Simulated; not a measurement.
# Single-point calculation of Al₂BSiH₅

System: Al₂BSiH₅.
Method: RKS B3LYP-D4/def2-TZVPP.

The geometry is a minimum found at another level. The geometry comes from this level: PBE0-D4/def2-TZVP.

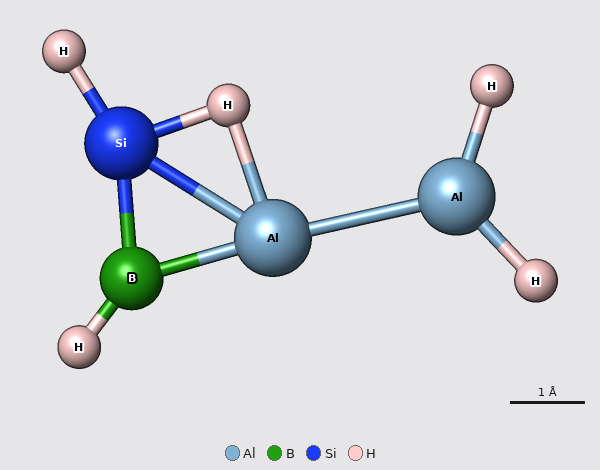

Fig. 1: The input geometry (ball-and-stick view, seen on its broad side). Sticks mark near contacts.

### The input
```yaml
crystal:
  periodic: [false, false, false]
  atoms:
    - {symbol: Al, position_ang: [-1.578132, 2.106214, 0.180476]}
    - {symbol: Al, position_ang: [0.269777, 0.401074, -0.421224]}
    - {symbol: B, position_ang: [1.753551, -0.852634, -0.964920]}
    - {symbol: Si, position_ang: [0.848133, -1.877036, 0.285695]}
    - {symbol: H, position_ang: [-1.627310, 3.535423, -0.514391]}
    - {symbol: H, position_ang: [-2.689020, 1.739083, 1.257006]}
    - {symbol: H, position_ang: [2.700899, -0.952586, -1.669451]}
    - {symbol: H, position_ang: [-0.330880, -0.977971, 0.766128]}
    - {symbol: H, position_ang: [0.652992, -3.121556, 1.080683]}
basis:
  gaussian: {orbitals: def2-TZVPP}
hamiltonian: {xc: {name: B3LYP}, dispersion: d4}
```

Machine: 2 CPU threads, shared host.

Run as:
```bash
dft run in.yaml --threads 2 --pin off --events-out ev --progress --plain --max-ram 4352MiB
```

### What the program printed
```
Functional definition: B3LYP
  name "B3LYP"
  cite "Stephens, Devlin, Chabalowski & Frisch, J. Phys. Chem. 98, 11623 (1994) doi:10.1021/j100096a001"
  cite "Becke, Phys. Rev. A 38, 3098 (1988) doi:10.1103/PhysRevA.38.3098"
  cite "Lee, Yang & Parr, Phys. Rev. B 37, 785 (1988) doi:10.1103/PhysRevB.37.785"
  cite "Vosko, Wilk & Nusair, Can. J. Phys. 58, 1200 (1980) doi:10.1139/p80-159"
  parameter a0 = 0.2
  parameter ax = 0.72
  parameter ac = 0.81
  exchange = (1 - a0 - ax)*slater_x + ax*b88_x + a0*exact_x
  correlation = (1 - ac)*vwn_rpa_c + ac*lyp_c
1341 factors; their error is unknown
mean field evaluation 1: about -21820.5257 eV, gradient 5.2e1 eV
mean field evaluation 2: about -21784.7662 eV, gradient 8.6e1 eV
mean field evaluation 4: about -21829.3116 eV, gradient 7.6e0 eV
mean field evaluation 8: about -21829.5004 eV, gradient 2.1e-1 eV
mean field evaluation 16: about -21829.5227 eV, gradient 2.4e-4 eV
mean field -21829.52271641 eV, -802.2201632463 hartree, gradient 5.8e-5 eV, S^2 0.000000; 0 other end points of the search recorded, 0 dependent functions left out
reference -21829.52303347 eV, -802.2201748979 hartree; 25, 25 occupied and 202, 202 virtual orbitals, 1341 factors
Total energy: -21829.83490877 eV, -802.2316361039 hartree
```

### Results in brief

| quantity | value |
| --- | --- |
| outcome | converged |
| total energy | −21829.8349 eV |
| mean-field energy | −21829.5230 eV |
| dispersion energy | −0.3119 eV |
| SCF solution under orbital rotations | stable |
| wall time | 3.7 s (CPU time 6.8 s) |
| peak memory | 0.44 GiB |

Hardware: 2 threads of Intel Xeon at 2.3 GHz. The machine was shared, and the program was a development build.
